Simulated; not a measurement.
## From HSE06 to G0W0: GeSb2Te4 (R3m)

Wanted: the gap of GeSb2Te4 (R3m) with a many-body correction, and the time that it takes.

Main program and level: unnamed code; HSE06, then G0W0 on it, plane waves, PAW.

**1. The starting structure**

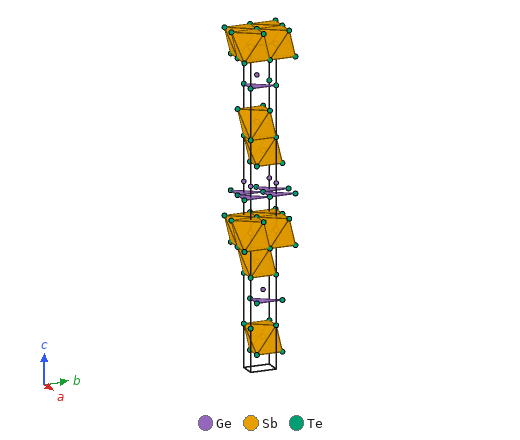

The starting structure, seen slightly off an axis (germanium purple, antimony orange, tellurium teal). This picture shows the conventional cell, with its axes. Bonds to atoms that aren't drawn are left out. Some periodic images of atoms are drawn too.

Coordinates:

```cif
data_structure
_symmetry_space_group_name_H-M 'P 1'
_symmetry_Int_Tables_number 1
_cell_length_a 14.1181
_cell_length_b 14.1181
_cell_length_c 14.1181
_cell_angle_alpha 17.558
_cell_angle_beta 17.558
_cell_angle_gamma 17.558
_cell_volume 223.51
loop_
_atom_site_label
_atom_site_type_symbol
_atom_site_fract_x
_atom_site_fract_y
_atom_site_fract_z
_atom_site_occupancy
Ge1 Ge 0.57046 0.57046 0.57046 1
Sb2 Sb 0.42653 0.42653 0.42653 1
Sb3 Sb 0.99799 0.99799 0.99799 1
Te4 Te 0.86977 0.86977 0.86977 1
Te5 Te 0.13417 0.13417 0.13417 1
Te6 Te 0.71137 0.71137 0.71137 1
Te7 Te 0.28972 0.28972 0.28972 1
```

The cell and positions are those that the Materials Project relaxed with its own functionals (PBE, PBE+U or r2SCAN), kept fixed. Spin-orbit coupling is left out unless a step names it.

The logs state that the PAW files were generated under PBE.

**2. The starting point: HSE06**

HSE06 mixes in a quarter of exact exchange at short range.

This step: DFT, HSE06, plane waves, PAW; PAW set soft_1.

The input, input.yaml:

```yaml
crystal:
  lattice:
    - [2.1547300807, 1.2440339921, 13.8970814052]
    - [-2.1547300807, 1.2440339921, 13.8970814052]
    - [0.0, -2.4880679842, 13.8970814052]
  atoms:
    - { symbol: Ge, position: [0.570457, 0.570457, 0.570457] }
    - { symbol: Sb, position: [0.426528, 0.426528, 0.426528] }
    - { symbol: Sb, position: [0.997988, 0.997988, 0.997988] }
    - { symbol: Te, position: [0.86977, 0.86977, 0.86977] }
    - { symbol: Te, position: [0.134165, 0.134165, 0.134165] }
    - { symbol: Te, position: [0.71137, 0.71137, 0.71137] }
    - { symbol: Te, position: [0.289721, 0.289721, 0.289721] }
kpoints:
  mp_grid: { grid: [4, 4, 4] }
  band_path:
    path:
      - [0.0, 0.0, 0.0]
      - [0.5, 0.5, 0.5]
      - [0.82799106, 0.17200894, 0.5]
      - [0.5, -0.17200894, 0.17200894]
      - [0.5, 0.0, 0.0]
      - [0.33600447, -0.33600447, 0.0]
      - [0.66399553, 0.0, 0.33600447]
      - [0.5, 0.0, 0.5]
      - [0.1, 0.0, 0.0]
      - [0.532799106, 0.467200894, 0.5]
      - [0.033600447, -0.033600447, 0.0]
    npoints: 1
hamiltonian:
  xc: hse06
  pseudopotentials: { kind: paw, paw: { folder: soft_1 } }
scf:
  occupations: { method: fixed }
  n_extra_bands: 6
output:
  eigenvalues: true
```

On the command line:

```console
$ dft run input.yaml --threads 2 --pin off --max-ram 73728MiB --backend cuda --events-out ev --progress --plain --runs-dir out --devices 1 --max-vram 13GiB
```

Numbers of over 12 decimals in the logs are rounded to 6 here.

Output:

```text
basis.fft_grid_basis auto: the FFT boxes are laid along the combinations [[1, 0, -1], [0, 1, -1], [0, 0, 1]] of the cell's own vectors, 4.309, 4.309 and 14.118 Å long. The dense box has 30×30×96 points. Along the cell's own vectors, as sized, it would have 96×96×96, 10.24 times as many. Of the 6 symmetry operations that the crystal satisfies within crystal.symmetry.tolerance (time reversal apart; of a slab, those tha [...]
scf.n_extra_bands = 6 over 54 filled bands (N_el = 108.0): the run solves 60 bands
GPUs: using 1 of 1 available (devices: 1).
Engine: dft, x86_64-unknown-linux-gnu
Pseudopotentials: kind: paw
Pseudopotential: Ge, paw, valence charge 14, recommended cutoff 420 eV (normal), soft_1/Ge.paw
Pseudopotential: Sb, paw, valence charge 15, recommended cutoff 420 eV (normal), soft_1/Sb.paw
Pseudopotential: Te, paw, valence charge 16, recommended cutoff 420 eV (normal), soft_1/Te.paw
Functional definition: HSE06
  parameter a = 0.25
  parameter omega = 0.11/bohr
  exchange = pbe_x - a*pbe_x_sr(omega) + a*exact_x_sr(omega)
  correlation = pbe_c
davidson cushion auto → on  (no smearing: the cushion is to keep the highest requested band from converging to the state above it; pin scf.eigensolver.cushion to override)
device memory: the entry about to start is reckoned to put 2.8 GiB on a device that reports 48.8 GiB free (of which the cap on the GPU budget leaves the run 13.0 GiB)
GPU FFT provider: cuFFT
GPU libraries: cuBLAS 13.8.2, cuFFT 12.4.0, cuSOLVER 12.3.4
Crystal: 7 atoms, lattice volume = 223.512 Å³
Basis set: ecut = 420 eV, 4337 PW (Γ), FFT grids on a1−a3, a2−a3, a3
Bands: 60, of which v1, the nominal top of the filled ones, is band 54 counted from 1 (53 counted from 0)
Symmetry: 6 space group operations
Space group: R3m (ITA 160), of the structure as read, at distance tolerance 6.1e-5 Å
k-points: 13 of 64 (time reversal used)
Non-local potential: Ge, projectors of the file, l = 0: 2, l = 1: 2, l = 2: 3, l = 3: 1
Non-local potential: Sb, projectors of the file, l = 0: 2, l = 1: 2, l = 2: 2, l = 3: 1
Non-local potential: Te, projectors of the file, l = 0: 2, l = 1: 2, l = 2: 2, l = 3: 1
PAW form: soft (Blöchl's): semilocal exchange-correlation on the pseudo side does not see the compensation charge
PAW frozen core: Ge, regenerated for the run's functional, and the local potential with it (the file was generated under x = pbe(κ = 0.804, μ = 0.219515), c = pbe(β = 0.066725))
PAW frozen core: Sb, regenerated for the run's functional, and the local potential with it (the file was generated under x = pbe(κ = 0.804, μ = 0.219515), c = pbe(β = 0.066725))
PAW frozen core: Te, regenerated for the run's functional, and the local potential with it (the file was generated under x = pbe(κ = 0.804, μ = 0.219515), c = pbe(β = 0.066725))
PAW one-centre angular grid: Ge, 590 points (default); XC on 64 Gauss nodes
PAW one-centre angular grid: Sb, 590 points (default); XC on 64 Gauss nodes
PAW one-centre angular grid: Te, 590 points (default); XC on 64 Gauss nodes
Initial density: superposition of atomic densities (chi_scale 0.1, normalization cell, long waves kept (reshape's long-wave potential 0.10 eV rms))
Initial wavefunctions: pseudopotential atomic-orbital guess
GPU buffer pool allocated for 86400 grid points (all kernels)
GPU transforms: local potential and band sums: pruned to the plane-wave sphere, on 30×30×96
Functional: x = pbe(κ = 0.804, μ = 0.219515), c = pbe(β = 0.066725), warm-up for x = pbe(κ = 0.804, μ = 0.219515) + 0.25 (exact − pbe) at short range (hse, ω = 0.207870 Å⁻¹), c = pbe(β = 0.066725); HSE06 as pw.x's `hse` composes it (authors' and Libxc's form: `xc: wpbeh`)
SCF iter   1: F=—  HF=-45185.104211 eV  |F-HF|=—  |Δ(HF+E_count)|=         —  Δρ=1.47e-2  dr2=1.90e0  ethr=1.00e-1  ⟨swp⟩=4.3  Hψ=2047  notcnv=0
preconditioner: auto → none  [insulator: Δε(μ)=0.442 eV  Ē_g=7.225 eV  n_scr=58 (ndim 8)  ℏωp=15.3 eV  f_vac=0.008]
SCF iter   2: F=—  HF=-45188.182310 eV  |F-HF|=—  |Δ(HF+E_count)|=    3.08e0  Δρ=3.03e-2  dr2=5.50e1  ethr=1.76e-3  ⟨swp⟩=6.3  Hψ=2323  notcnv=0  defer=4
SCF iter   3: F=—  HF=-45185.413558 eV  |F-HF|=—  |Δ(HF+E_count)|=    2.77e0  Δρ=1.00e-2  dr2=3.33e0  ethr=1.76e-3  ⟨swp⟩=4.3  Hψ=2014  notcnv=0
SCF iter   4: F=—  HF=-45185.189758 eV  |F-HF|=—  |Δ(HF+E_count)|=   2.24e-1  Δρ=5.76e-3  dr2=2.52e-1  ethr=1.76e-3  ⟨swp⟩=2.8  Hψ=1746  notcnv=0
SCF iter   5: F=—  HF=-45185.163240 eV  |F-HF|=—  |Δ(HF+E_count)|=   2.65e-2  Δρ=1.96e-3  dr2=3.71e-2  ethr=2.34e-4  ⟨swp⟩=3.1  Hψ=1805  notcnv=0
SCF iter   6: F=—  HF=-45185.170957 eV  |F-HF|=—  |Δ(HF+E_count)|=   7.72e-3  Δρ=1.75e-3  dr2=1.35e-1  ethr=3.44e-5  ⟨swp⟩=3.8  Hψ=1875  notcnv=0  recentre
SCF iter   7: F=—  HF=-45185.161601 eV  |F-HF|=—  |Δ(HF+E_count)|=   9.36e-3  Δρ=9.83e-4  dr2=5.07e-3  ethr=3.44e-5  ⟨swp⟩=3.7  Hψ=1786  notcnv=0
SCF iter   8: F=—  HF=-45185.161328 eV  |F-HF|=—  |Δ(HF+E_count)|=   2.74e-4  Δρ=3.23e-4  dr2=6.43e-4  ethr=4.70e-6  ⟨swp⟩=3.0  Hψ=1832  notcnv=0
SCF iter   9: F=—  HF=-45185.161303 eV  |F-HF|=—  |Δ(HF+E_count)|=   2.42e-5  Δρ=1.80e-4  dr2=7.20e-5  ethr=5.96e-7  ⟨swp⟩=3.1  Hψ=1803  notcnv=0
SCF iter  10: F=—  HF=-45185.161308 eV  |F-HF|=—  |Δ(HF+E_count)|=   4.82e-6  Δρ=9.14e-5  dr2=7.04e-5  ethr=6.67e-8  ⟨swp⟩=4.0  Hψ=2324  notcnv=0
[...]
SCF 1 stopped early in 11 iterations: F = -45185.161292 eV  dr2 = 5.80e-6
  greatest PAW one-centre occupation: 0.998 electrons in one spin orbital (limit 2), on the Ge atom at site 0 (counted from 0), in its partial waves of l = 2
device memory: the entry about to start is reckoned to put 3.7 GiB (of the 3.8 GiB reckoned in all, the device holds 0.1 GiB already) on a device that reports 47.7 GiB free (of which the cap on the GPU budget leaves the run 12.9 GiB)
GPU FFT provider: cuFFT
GPU libraries: cuBLAS 13.8.2, cuFFT 12.4.0, cuSOLVER 12.3.4
Initial density: handed on by an earlier stage of this run
Initial wavefunctions: those handed on with the density
GPU buffer pool allocated for 86400 grid points (all kernels)
GPU transforms: local potential and band sums: pruned to the plane-wave sphere, on 30×30×96
Functional: x = pbe(κ = 0.804, μ = 0.219515) + 0.25 (exact − pbe) at short range (hse, ω = 0.207870 Å⁻¹), c = pbe(β = 0.066725); HSE06 as pw.x's `hse` composes it (authors' and Libxc's form: `xc: wpbeh`)
Exchange kernel: α = 0.2500, screened, ω = 0.2079 Å⁻¹, Wigner–Seitz truncation, v(0) = 1040.7563 eV·Å³, q-mesh 4×4×4, nearest image of the exchange supercell L = 17.24 Å, pair-density grid 25×25×96, without the augmentation charges, whose exchange is taken in its separable form by FFT convolution over the k-point mesh (the finest that the files' search goes to), smooth part of the exact exchange by density-matrix convolution in up to 8.43 GiB of GPU memory as planned if the GPU has room (build and FFT work areas not counted)
Frozen-core exchange: fock
[...]
preconditioner: auto → none  [insulator: Δε(μ)=0.475 eV  Ē_g=8.174 eV  n_scr=58 (ndim 8)  ℏωp=15.3 eV  f_vac=0.017]
[...]
SCF iter   5: F=—  HF=-45211.807977 eV  |F-HF|=—  |Δ(HF+E_count)|=   4.60e-4  Δρ=2.01e-4  dr2=3.19e-4  ethr=5.37e-8  ⟨swp⟩=5.0  Hψ=2829  notcnv=0
SCF iter   6: F=—  HF=-45211.809098 eV  |F-HF|=—  |Δ(HF+E_count)|=   1.12e-3  Δρ=2.20e-4  dr2=3.58e-4  ethr=5.37e-8  ⟨swp⟩=4.9  Hψ=2518  notcnv=0
SCF iter   7: F=—  HF=-45211.809021 eV  |F-HF|=—  |Δ(HF+E_count)|=   7.70e-5  Δρ=5.20e-5  dr2=2.75e-5  ethr=5.37e-8  ⟨swp⟩=4.0  Hψ=2188  notcnv=0
SCF iter   8: F=-45211.809018 eV  HF=-45211.809018 eV  |F-HF|=3.11e-7  |Δ(HF+E_count)|=   2.67e-6  Δρ=1.99e-5  dr2=1.13e-5  ethr=1.57e-8  ⟨swp⟩=3.0  Hψ=1760  notcnv=0
SCF 2 stopped early in 8 iterations: F = -45211.809018 eV  dr2 = 1.13e-5
hybrid outer 1: dexx = +2.619e-2 eV, tail = 1.72e-4 eV
GPU FFT provider: cuFFT
GPU libraries: cuBLAS 13.8.2, cuFFT 12.4.0, cuSOLVER 12.3.4
GPU buffer pool allocated for 86400 grid points (all kernels)
GPU transforms: local potential and band sums: pruned to the plane-wave sphere, on 30×30×96
Exchange kernel: α = 0.2500, screened, ω = 0.2079 Å⁻¹, Wigner–Seitz truncation, v(0) = 1040.7563 eV·Å³, q-mesh 4×4×4, nearest image of the exchange supercell L = 17.24 Å, pair-density grid 25×25×96, without the augmentation charges, whose exchange is taken in its separable form by FFT convolution over the k-point mesh (the finest that the files' search goes to), smooth part of the exact exchange by density-matrix convolution in up to 8.43 GiB of GPU memory as planned if the GPU has room (build and FFT work areas not counted)
Frozen-core exchange: fock
SCF iter   1: F=—  HF=-45211.808103 eV  |F-HF|=—  |Δ(HF+E_count)|=         —  Δρ=3.73e-5  dr2=5.08e-6  ethr=7.95e-7  ⟨swp⟩=3.1  Hψ=1786  notcnv=0
preconditioner: auto → none  [insulator: Δε(μ)=0.456 eV  Ē_g=8.165 eV  n_scr=58 (ndim 8)  ℏωp=15.3 eV  f_vac=0.016]
SCF iter   2: F=—  HF=-45211.808109 eV  |F-HF|=—  |Δ(HF+E_count)|=   6.38e-6  Δρ=2.84e-5  dr2=1.52e-5  ethr=4.06e-9  ⟨swp⟩=4.7  Hψ=2694  notcnv=0
SCF iter   3: F=—  HF=-45211.808112 eV  |F-HF|=—  |Δ(HF+E_count)|=   2.70e-6  Δρ=3.25e-5  dr2=4.55e-5  ethr=4.06e-9  ⟨swp⟩=4.0  Hψ=2114  notcnv=0  recentre
iter 4 solved again at ethr=1.28e-10 eV; its pass at ethr=4.06e-9 eV (dr2=1.39e-7 eV) is discarded
SCF iter   4: F=—  HF=-45211.808107 eV  |F-HF|=—  |Δ(HF+E_count)|=   4.42e-6  Δρ=1.02e-5  dr2=1.76e-7  ethr=1.28e-10  ⟨swp⟩=3.0  Hψ=3754  notcnv=0
SCF iter   5: F=-45211.808107 eV  HF=-45211.808107 eV  |F-HF|=8.08e-9  |Δ(HF+E_count)|=   1.59e-9  Δρ=1.72e-6  dr2=4.36e-8  ethr=1.28e-10  ⟨swp⟩=3.0  Hψ=1736  notcnv=0
SCF 3 converged in 5 iterations: F = -45211.808107 eV  dr2 = 4.36e-8
hybrid outer 2: dexx = +3.832e-6 eV, tail = 1.66e-7 eV, Δε = 2.21e-3 eV (about 1.05e-4 eV left of the loop's levels)
device memory: the entry about to start is reckoned to put 1.5 GiB on a device that reports 47.1 GiB free (of which the cap on the GPU budget leaves the run 13.0 GiB)
NSCF: frozen V_eff on 11 k-points
hybrid SCF converged: 2 outer / 13 inner (+11 warm-up), last move |dexx| = 3.83e-6 eV, tail = 1.66e-7 eV
Stability not checked: this state was not tested for a lower state beside it, because the functional holds exact exchange (a hybrid, or Hartree-Fock), whose exchange loop this test does not read (fock_operator; see scf.lower_state_search)
Free energy (F): -45211.808108 eV
Frozen-core exchange: fock
Harris-Foulkes:  -45211.808108 eV  (|F-HF|=8.08e-9)
Internal energy: -45211.808108 eV  (E = F + TS)
E sigma→0 (E₀):  -45211.808108 eV
Fermi energy:    8.753593 eV
--- Per-component energies (eV) ---
  E_band       = -1803.236669
  E_kinetic    = 1094.033198
  E_local      = -12130.793034  (includes V_loc(G=0)·N_el)
  E_nonlocal   = 1238.624255
  E_hartree    = 5722.696308
  E_xc         = -612.061775
  E_vxc        = -525.660980  (∫ρ·V_xc dr)
  E_exx        = -314.907515  (= α·E_x^exact, valence–valence)
  E_paw        = -29629.014903  (= ΣΔE_a)
  E_vpaw       = -2295.015088  (= ΣTr[D̂ρ^β])
  E_aug_tail   = 0.000653  (compensation charges beyond the density's cutoff)
  E_ewald      = -10579.347766
  E_core_change = -1.037528  (= ΣΔE_core)
  E_smearing   = -0.000000  (= −TS)
  E_closure    = -0.000000  (closes the sum)
  Σ components = -45211.808108   (vs F -45211.808108, Δ=0.00e0)
--- Band table (eV; the first three rows and the last of 13) ---
  k-point 0: bands = [... 50 lower, 7.0951, 7.0951, 7.7040, 8.6096, 9.3144, 9.3144, 9.3331, 10.2585, ... 2 higher]
  k-point 1: bands = [... 50 lower, 6.7438, 7.0844, 7.7403, 8.0291, 9.8408, 9.8625, 10.3060, 10.9312, ... 2 higher]
  k-point 2: bands = [... 50 lower, 6.6500, 6.7785, 7.1547, 7.5149, 9.6271, 9.8684, 10.0866, 10.8806, ... 2 higher]
  k-point 12: bands = [... 50 lower, 7.2097, 7.2097, 7.3835, 8.7536, 9.2093, 9.2093, 9.2213, 10.4100, ... 2 higher]
```

Run time: 88 s. Hardware: 1 × NVIDIA H100 80GB HBM3 (shared by 6 runs) with 2 threads of AMD EPYC 7R13 (Zen 3), shared host; peak memory 2.2 GiB; 2.2 min of CPU time.

The column dr2 measures how far the density is from self-consistency, as an energy; F and HF (Harris–Foulkes) agree once it is small.

Numbers from this step:

```
gap                     : 0.3897 eV
valence top at          : T
conduction bottom at    : k = (0.533, 0.467, 0.500)
least direct gap        : 0.4557 eV
exact-exchange fraction : 0.25
```

Over mesh and listed points the gap is 0.390 eV, from k = (0.500, 0.500, 0.500) to k = (0.533, 0.467, 0.500). The least direct gap found is 0.456 eV, at k = (0.500, 0.500, 0.500). On the 4×4×4 mesh alone the same run gives 0.456 eV, so that mesh misses an edge of HSE06: 0.456 − 0.390 = +0.066 eV. The program's warnings for this run: metallic iterate.

(Continued in part 2 of 2.)

[Paths, hosts, dates, memory and timing lines, banners, echoed tables and standing remarks are left out of the program output.]

[Logs are printed without paths, hosts, clocks, repeated set-up lines and the standing remarks that a program may print on its own settings, such as how far it seeks lower states.]

[Runs of the session that timed out or met a known fault of the program may be left out.]

[Cells called generated may have been cut or substituted from an entry of the Crystallography Open Database or the Materials Project.]

[Hosts, paths, dates, database ids (printed as entryN), source tags and the programs' standing remarks are cut or masked in the printed files.]

[Where an RPA ε∞ is given, it is that of the G0W0 mesh and is not shown converged in it. Names of k-points follow the symmetry that the program found, which can be lower than the space group named. Band edges on a path are those of the sampled points; other points can move an edge, and change direct to indirect where valleys lie close.]

[Hybrid gaps are those of their k-mesh and are not shown converged in it.]
